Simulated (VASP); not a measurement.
# ZrSiS: zone-centre modes as displacements

ZrSiS, tetragonal, space group P4/nmm (No. 129); a = 3.544 Å and c = 8.115 Å. The arrows show how the atoms move in three of the vibrations at the zone centre; half a period later all arrows turn round. Modes computed with r²SCAN+rVV10 in VASP, at the computed lattice constants.

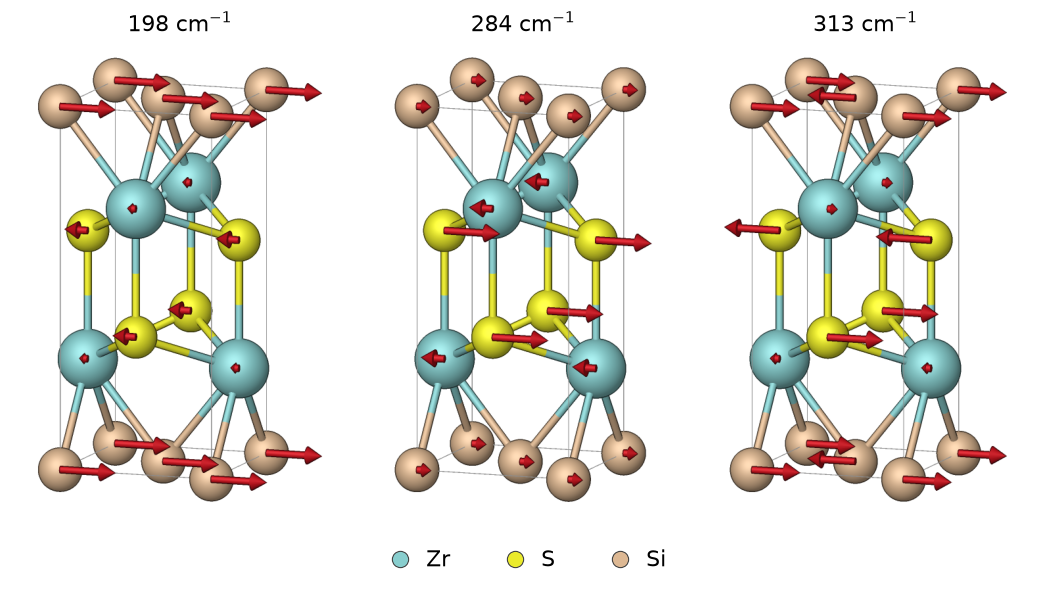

- The mode at 198 cm⁻¹ is twofold, so the motion can also point elsewhere; in it Si has 78 % of the kinetic energy.
- The mode at 284 cm⁻¹ is twofold, so the motion can also point elsewhere; in it S has 63 % of the kinetic energy.
- The mode at 313 cm⁻¹ is twofold, so the motion can also point elsewhere; in it S has 57 % of the kinetic energy.

The run (VASP, finite displacements, r2SCAN+rVV10, ZrSiS, 6 atoms, k-mesh 8×8×4, cutoff 450 eV) took 15 min on 8 MPI ranks of Intel Xeon 6975P-C (Granite Rapids), shared host.
